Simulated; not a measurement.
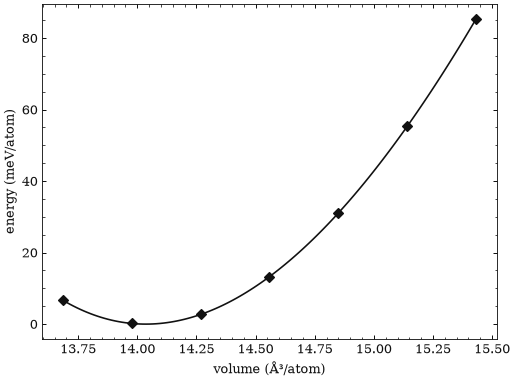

The picture above shows the energy against volume for Nb₂AsC, space group P6_3/mmc (No. 194).

Starting cell:
```xyz
8
Lattice="3.3572 0.0000 0.0000 -1.6786 2.9075 0.0000 0.0000 0.0000 11.9320" Properties=species:S:1:pos:R:3 pbc="T T T"
Nb    0.0000    1.9383    1.1296
Nb    1.6786    0.9692    7.0955
Nb    1.6786    0.9692   10.8024
Nb    0.0000    1.9383    4.8364
As    0.0000    1.9383    8.9490
As    1.6786    0.9692    2.9830
C     0.0000    0.0000    0.0000
C     0.0000    0.0000    5.9660
```

Method: all-electron LAPW DFT, no spin polarisation; energies at scaled volumes of the given cell, shape and fractions fixed, counted from the fit's minimum, third-order Birch-Murnaghan fit. Level: PBEsol.

- k mesh: 9×9×3
- occupations: Fermi–Dirac
- smearing width: 0.05 eV
- potentials: all electron LAPW, scalar relativistic
- program settings: basis error eV/atom 0.001

From this curve and the settings, what does the calculation give for the pressure at the same points?

The pressure falls from 6.25 GPa at volume 13.69 Å³/atom to −18.02 GPa at 15.43 Å³/atom, and changes sign near 14.04 Å³/atom.

```
volume (Å³/atom)  pressure (GPa)
           13.69            6.25
           13.98            1.02
           14.27           -3.67
           14.56           -7.87
           14.85          -11.64
           15.14          -15.00
           15.43          -18.02
```

Caveats: shape and atomic fractions are frozen while scaling, which makes layered, chain and framework solids too stiff.

Run time: the PBEsol equation of state behind this (8 atoms in its input) took 4.7 min of wall time on 4 threads of Arm Neoverse V1. The host was shared with other jobs. The program was a development build.
